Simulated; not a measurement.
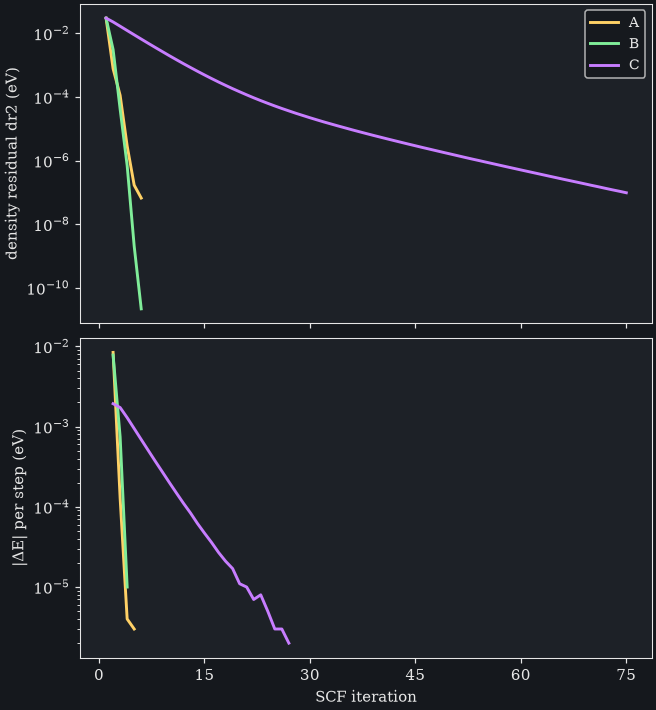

Several SCF runs on one cell, each with SCF settings of its own.
- system: MgO (Fm-3m, 2 atoms in the cell)
- method: DFT, PBEsol, PAW, plane waves, scalar-relativistic; cutoff 420 eV, 8×8×8 k-mesh, Fermi–Dirac smearing of 0.02 eV
All start from atomic densities corrected by a trained network.

A: Broyden, beta 0.5, preconditioner local_kerker
B: default SCF settings
C: linear mixing, beta 0.05, no preconditioner

> How did each run end?

Run A converged in 6 iterations. Run B converged in 6 iterations. Run C converged in 75 iterations.

The converged runs agree in energy within 1 meV per atom.

Cost: 3 timed runs behind this (inputs of 2 atoms) needed 0.46 to 1.6 s of wall time each, on 2 threads of Arm Neoverse V1. The hosts were shared with other jobs. The program was a development build.
